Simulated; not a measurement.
# Mg_i (void) in SnO2 (P4_2/mnm), charge 0, part 2 of 2

How does the lattice of SnO2 (P4_2/mnm) respond to Mg_i (void) at charge 0, and which states lie at the filling edge? The model is a cell of 72 host atoms with 1 Mg put in.

Plane-wave PAW DFT, r2SCAN; relaxation and single points of a defect supercell.

So far: Set-up; Relaxation, r2SCAN.

## Step 3: Levels and charges at this geometry

Level of this step: plane-wave PAW DFT, r2SCAN; single point of a neutral defect supercell on the structure relaxed with r2SCAN; PAW set soft_1.

Defect states can disperse in a cell of this size, so the energy is taken again at a 2×2×2 shifted mesh, on the relaxed structure. This run also reports how far each state near the gap is spread.

The sampling is now a 2×2×2 shifted mesh.

q0.point/input.yaml reads:

```yaml
crystal:
  checkpoint: "../q0.relax.run"
  host: checkpoint
basis:
  ecutwfc: 500
  xc_grid: 2
hamiltonian:
  xc: r2scan
  pseudopotentials: { kind: paw, paw: { folder: soft_1 } }
kpoints:
  mp_grid: { grid: [2, 2, 2], shift: [0.5, 0.5, 0.5] }
scf:
  occupations: { method: fermi_dirac, width: 0.01 }
  max_iter: 60
output:
  forces: true
  eigenvalues: true
  charged_corrections:
    epsilon: [4.6, 4.6, 4.91]
    static_epsilon: [13.48, 13.48, 10.42]
    defect_position: [0.0, 0.25, 0.75]
  eigenstates: { localisation: true }
  populations: true
  band_densities: [{ bands: [v1, v1] }, { bands: [c1, c1] }]
  write_density: true
  write_potential: true
  volumetric_format: npy
checkpoint:
  read: "../q0.relax.run"
  write: "../q0.point.run"
  compress: false
  write_wavefunctions: false
  write_every: 100000
```

The run is started by

```console
$ dft run input.yaml --threads 4 --pin off --max-ram 15073MiB --backend cpu --events-out ev --progress --plain --runs-dir out
```

Numbers of over 12 decimals in the logs are rounded to 6 here.

Output:

```text
[...]
crystal.checkpoint: the structure is that of <dir>, a `relax` run, at its step 7: its result, under r2scan at a charge of 0 e; 73 atoms read, 0 with a starting moment; crystal.structure_sha256 for this input is
[...]
Crystal: 73 atoms, lattice volume = 869.415 Å³
Basis set: ecut = 500 eV, 22119 PW (Γ), exchange–correlation on 144×144×144 points (8 copies of the dense FFT grid, shifted against one another)
Bands: 390, of which v1, the nominal top of the filled ones, is band 317 counted from 1 (316 counted from 0)
Symmetry: 1 space group operations
[...]
k-points: 4 of 8 (time reversal used)
[...]
SCF iter   7: F=-174157.200786 eV  HF=-174157.200786 eV  |F-HF|=3.78e-10  |Δ(HF+E_count)|=   2.00e-8  Δρ=6.90e-7  dr2=4.05e-9  dr2_τ=2.87e-10  ethr=1.58e-11  ⟨swp⟩=13.5  Hψ=11321  notcnv=0
SCF 1 converged in 7 iterations: F = -174157.200786 eV  dr2 = 4.05e-9
[...]
SCF converged after 7 iterations
Free energy (F): -174157.200786 eV
[...]
Internal energy: -174157.200786 eV  (E = F + TS)
E sigma→0 (E₀):  -174157.200786 eV
Fermi energy:    12.652780 eV
[...]
--- Forces (eV/Å), atoms counted from 1 ---
  atom   1  Sn    -0.00392662    -0.00134069    -0.00011419
  atom   2  Sn     0.00747368    -0.00051007     0.00639526
  [... 6 atoms left out ...]
  atom   9  O      0.00466425    -0.02775950     0.00060318
  [... 3 atoms left out ...]
  atom  13  Sn    -0.00158475    -0.01279725    -0.00571755
  atom  14  Sn    -0.00137639     0.00106777    -0.01341006
  atom  15  O      0.00140406    -0.02554884    -0.00685513
  [... 1 atom left out ...]
  atom  17  O      0.01834527     0.00317657     0.03131564
  [... 28 atoms left out ...]
  atom  46  O     -0.00346471     0.02702029     0.00318758
  [... 2 atoms left out ...]
  atom  49  Sn    -0.00015350     0.01053463    -0.00156034
  [... 2 atoms left out ...]
  atom  52  O     -0.00176066     0.02735934    -0.00159351
  [... 1 atom left out ...]
  atom  54  O     -0.02050708     0.00380736    -0.03774425
  [... 18 atoms left out ...]
  atom  73  Mg    -0.00027007    -0.00479394    -0.01735198
  max |Σ_I F_I| component: 1.81e-3 eV/Å
--- Band table (eV) ---
[...]
[... further k-points left out ...]
--- Löwdin populations: 73 sites ---
  site symbol       q [e]
     0     Sn     12.1737
     1     Sn     12.1908
  [... 6 atoms left out ...]
     8      O      6.9260
  [... 3 atoms left out ...]
    12     Sn     12.2218
    13     Sn     12.2546
    14      O      6.9271
  [... 1 atom left out ...]
    16      O      6.9515
  [... 28 atoms left out ...]
    45      O      6.9260
  [... 2 atoms left out ...]
    48     Sn     12.2216
  [... 2 atoms left out ...]
    51      O      6.9271
  [... 1 atom left out ...]
    53      O      6.9516
  [... 18 atoms left out ...]
    72     Mg      8.3571
  spilling = 0.005055 (of n_electrons = 634.000000)
--- Band densities, each state counted as filled ---
  window                                       electrons  max residual (eV)  cut levels
  bands: [v1, v1]                               2.000000             3.3e-9           0
  bands: [c1, c1]                               2.000000             8.9e-5           0
```

The job ended after 3.5 min (4 threads of Arm Neoverse V1, shared host; peak memory 7.3 GiB).

The column dr2 measures how far the density is from self-consistency, as an energy; F and HF (Harris–Foulkes) agree once it is small.

Under r2SCAN at a 2×2×2 shifted mesh the largest force component on this structure is 0.04 eV/Å.

From eigenstates.tsv, first k-point; energies on the run's zero. The participation number counts the atoms that a state is spread over, of 73; bands count from 0.

```csv
spin,band,energy (eV),occupation,participation,largest share on,share
both,311,8.548,2.00,25.6,O4,0.08
both,312,8.622,2.00,28.3,O57,0.08
both,313,8.635,2.00,29.9,O29,0.07
both,314,8.694,2.00,31.6,O21,0.06
both,315,8.957,2.00,36.9,O57,0.05
both,316,11.916,2.00,68.6,Sn32,0.02
both,317,13.387,0.00,63.1,Sn32,0.03
both,318,13.488,0.00,68.2,Sn32,0.02
both,319,13.653,0.00,64.0,Sn2,0.03
both,320,14.201,0.00,57.9,Sn13,0.03
both,321,14.452,0.00,50.6,Sn8,0.04
```

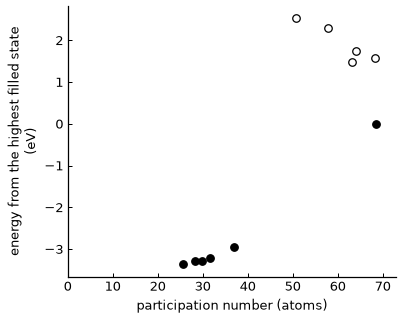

States next to the filling edge at the first k-point: energy against spread. Filled marks are occupied, open marks empty.

Under r2SCAN at the first k-point of a 2×2×2 shifted mesh, the highest filled state is spread over 69 of 73 atoms, and the lowest empty one, 1.47 eV above it, is spread over 63 of 73 atoms.

Löwdin populations of the atoms near the centre, and their excess over far atoms of the same element, which can also hold differences between inequivalent host sites (the log counts sites from 0):

```csv
atom,distance from the centre (Å),electrons,excess
Mg73,0.78,8.357,-
O52,1.69,6.927,0.061
O15,1.70,6.927,0.061
O17,2.05,6.952,0.086
O54,2.06,6.952,0.086
Sn13,2.62,12.222,0.052
Sn49,2.62,12.222,0.052
O46,2.73,6.926,0.060
```

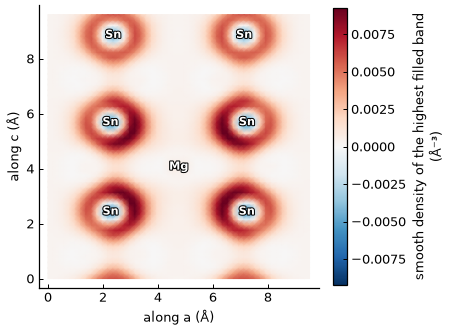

Smooth density of the highest filled band in the ac plane at fractional y = 0.250, through the centre, with atoms of Sn and Mg within 0.45 Å of it.

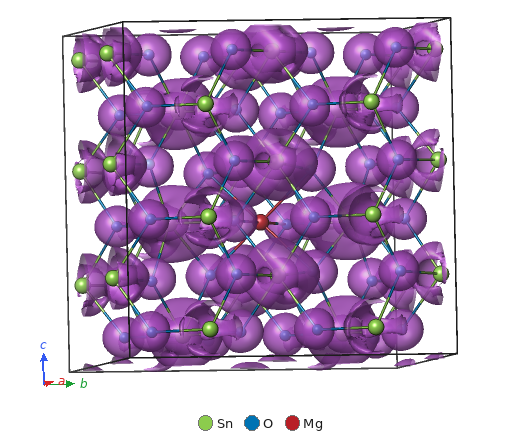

Surfaces of smooth density of the highest filled band = ±0.0049 Å⁻³, which hold about 50 % of the integral of its size. The two colours are the two signs.

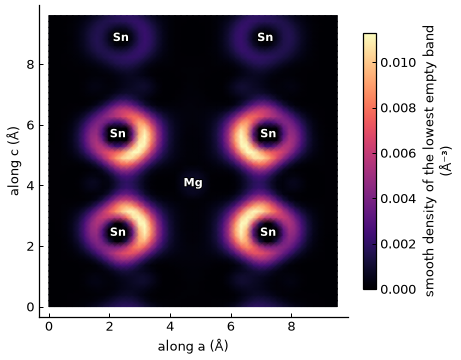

Smooth density of the lowest empty band in the ac plane at fractional y = 0.250, through the centre, with atoms of Sn and Mg within 0.45 Å of it.

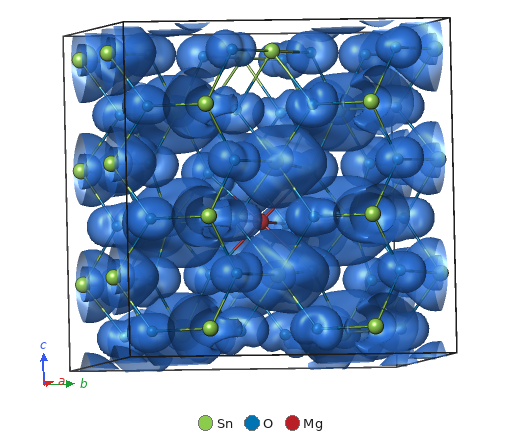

Surface of smooth density of the lowest empty band = 0.003 Å⁻³, which holds about 70 % of the integral of its size.

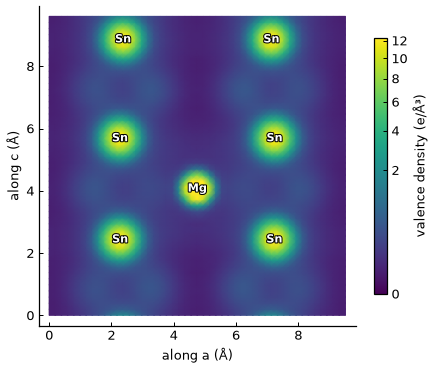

Valence density in the ac plane at fractional y = 0.250, through the centre, with atoms of Sn and Mg within 0.45 Å of it. It is the smooth field of the valence electrons, not physical close to the nuclei. The colour scale is stretched toward low values.

From the caveats of place-levels on the r2SCAN run of this state at a 2×2×2 shifted mesh, each cut to its opening words:

- charge 0: a band-filling correction moves a carrier to the host's band edge, which changes its energy by -0.995 eV
- charge 0: its displacements don't fall off away from the defect: farther atoms stand 0.049 Å off the host's places

## Step 4: Results

```yaml
charge: 0
total_moment: none, the run has no spin polarisation
energy_gained_in_the_first_finished_relaxation_of_this_state_as_set_up: 4.47 eV, from the start as set up
largest_displacement_from_the_places_given_at_the_start: 0.78 Å
neighbours_of_mg73: O 1.90, O 1.90, O 2.12, O 2.13, O 2.13, O 2.13 Å
highest_filled_state_at_the_first_k_point: spread over 69 of 73 atoms
lowest_empty_state_at_the_first_k_point: 1.47 eV above it, spread over 63 of 73 atoms
```

**Reading.** At charge 0 the cell relaxes by 4.47 eV from its start (a figure that depends in part on that start) in its first finished relaxation; after the last one (r2SCAN) atoms stand up to 0.78 Å from the places given at the start; at the first k-point the highest filled state is spread over 69 of 73 atoms and the lowest empty one lies 1.47 eV above it. place-levels (r2SCAN) holds charge 0 at 0 μB, and puts (+1/0) at 1.80 eV (with band filling) (no change of the lowest state) above the valence top, with a gap of 1.80 eV. The energy fell by 4.470 eV from the randomly displaced start; against the sites as typed, Mg73 ends farthest off, by 0.78 Å, once the mean shift is taken out. Mg73 ends 0.78 Å from where it was put, so the defect's name tells the start alone. Under r2SCAN at a 2×2×2 shifted mesh, the place-levels run that reads this state adds a band-filling term of -0.99 eV, which it does where it finds carriers beyond a band edge of the host. What this leaves open: r2SCAN makes the gap too small and tends to spread out bound carriers; spin–orbit coupling, which can matter with heavy atoms, is left out.

[Logs are printed without paths, hosts, clocks, repeated set-up lines and the standing remarks that a program may print on its own settings, such as how far it seeks lower states.]

[Hosts, paths, dates, database ids (printed as entryN), source tags and the programs' standing remarks are cut or masked in the printed files.]

[A defect's name tells the site on which it was built; relaxed atoms can leave that site.]

[For some hosts the program warned that the k-mesh of the response run may be too coarse for force constants and the static dielectric constant; such warnings are not shown here.]
